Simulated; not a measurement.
# Single-point calculation of Cu3O4 (charge −1)

System: Cu3O4, charge −1.
Method: RKS B2PLYP/6-31G.

Some settings of this run were made unusual or wrong on purpose. The geometry comes from this level: B3LYP-D4/def2-SVPD. Figures and captions count atoms from 1; the log counts them from 0 in places.

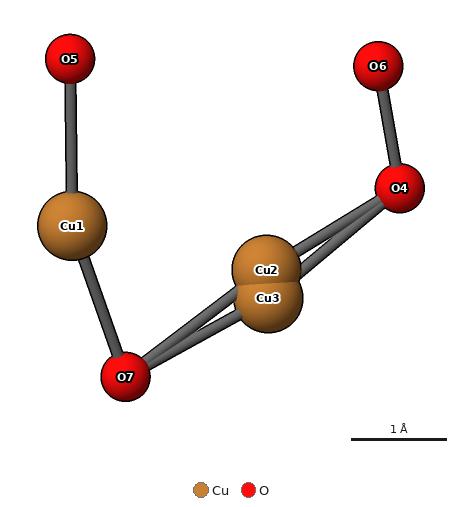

Figure 1. The input geometry (ball-and-stick view, seen at a tilt; atoms are numbered from 1 in the order of the input). Sticks mark near contacts. Bond lengths as drawn: Cu–Cu 0.30 Å, Cu–O 1.69 to 1.94 Å and O–O 1.37 Å.

### Input
```yaml
crystal:
  periodic: [false, false, false]
  atoms:
    - {symbol: Cu, position_ang: [0.993756, -0.393494, 1.384669]}
    - {symbol: Cu, position_ang: [-0.659351, -0.966042, -0.282888]}
    - {symbol: Cu, position_ang: [-0.659351, -1.266042, -0.282888]}
    - {symbol: O, position_ang: [-1.372633, -0.192886, -1.606032]}
    - {symbol: O, position_ang: [1.430460, 1.353225, 1.185517]}
    - {symbol: O, position_ang: [-0.910140, 1.096816, -1.571195]}
    - {symbol: O, position_ang: [0.216472, -2.004967, 1.102231]}
basis:
  gaussian: {orbitals: 6-31G}
total_charge: -1
hamiltonian: {xc: {name: B2PLYP}, pseudopotentials: {relativity: none}}
scf: {omitted_lower_state_checks: [starts]}
output: {forces: true}
```

Launch command:
```bash
dft run in.yaml --threads 4 --pin off --events-out ev --progress --plain --max-ram 4787MiB
```

### What the program printed
```
Functional definition: B2PLYP
  name "B2PLYP"
  cite "Grimme, J. Chem. Phys. 124, 034108 (2006) doi:10.1063/1.2148954"
  cite "Becke, Phys. Rev. A 38, 3098 (1988) doi:10.1103/PhysRevA.38.3098"
  cite "Lee, Yang & Parr, Phys. Rev. B 37, 785 (1988) doi:10.1103/PhysRevB.37.785"
  parameter a = 0.53
  parameter c = 0.27
  exchange = (1 - a)*b88_x + a*exact_x
  correlation = (1 - c)*lyp_c + c*(mp2_os + mp2_ss)
these checks for a lower state are left out or cut short: starts
1195 factors; integrals over basis functions are off by at most 3.2e-4 eV
mean field evaluation 1: about -135459.1604 eV, gradient 2.2e2 eV
mean field evaluation 2: about -135461.3494 eV, gradient 2.2e2 eV
mean field evaluation 4: about -135292.3978 eV, gradient 3.2e2 eV
mean field evaluation 8: about -135553.8340 eV, gradient 3.3e1 eV
mean field evaluation 16: about -135556.5610 eV, gradient 8.1e-1 eV
mean field evaluation 32: about -135556.5751 eV, gradient 1.2e-2 eV
a density is far from that of the atoms, so the factors are made again for it
1391 factors; integrals over basis functions are off by at most 6.6e-5 eV
mean field evaluation 64: about -135292.4000 eV, gradient 3.2e2 eV
mean field evaluation 96: about -135556.5766 eV, gradient 2.1e-3 eV
mean field -135556.57658371 eV, -4981.6123059037 hartree, gradient 2.9e-6 eV, S^2 0.000000; 1 other end points of the search recorded, 1 dependent functions left out; unrestricted orbitals would lower it
19 core orbitals not correlated: weight in the atoms' cores, before any rotation towards them, 0.994 or more for the frozen orbitals, at most 0.004 for the correlated occupied ones
reference -135556.57673413 eV, -4981.6123114314 hartree; 41, 41 occupied and 62, 62 virtual orbitals, 1391 factors
second order -45.30489433 eV of doubles, -0.00000000 eV of singles
the calculation of the forces begins
Total energy: -135568.80905560 eV, -4982.0618409540 hartree
Atom 0 at     0.993756    -0.393494     1.384669 Å, force     0.045665     3.456322    -1.522638 eV/Å
Atom 1 at    -0.659351    -0.966042    -0.282888 Å, force    10.757547 51496.274889    15.064154 eV/Å
Atom 2 at    -0.659351    -1.266042    -0.282888 Å, force    -5.792710 -51496.395667   -10.350143 eV/Å
Atom 3 at    -1.372633    -0.192886    -1.606032 Å, force    -3.722258    -3.384499    -3.273655 eV/Å
Atom 4 at     1.430460     1.353225     1.185517 Å, force    -0.768950    -2.715413     0.341530 eV/Å
Atom 5 at    -0.910140     1.096816    -1.571195 Å, force     1.365323     2.660249     0.711782 eV/Å
Atom 6 at     0.216472    -2.004967     1.102231 Å, force    -1.884617     0.104120    -0.971030 eV/Å
Dipole moment:    -0.340999    -1.167307     0.014511 e Å
Checks for a lower state left out: starts
```

### What the run reported

| quantity | value |
| --- | --- |
| outcome | converged |
| total energy | −135568.8091 eV |
| mean-field energy | −135556.5767 eV |
| SCF solution under orbital rotations | stable within restricted orbitals |
| largest force (length of the vector) | 51496.397 eV/Å |
| hardware | 4 threads of Intel Xeon, 31 GiB of memory available, shared host |
| wall time | 15 s (CPU time 54 s) |
| peak memory | 0.54 GiB |

### What went wrong

The input was spoiled on purpose: two atoms are placed far too close. The run converged all the same; its numbers are those of the faulty input and shouldn't be used.
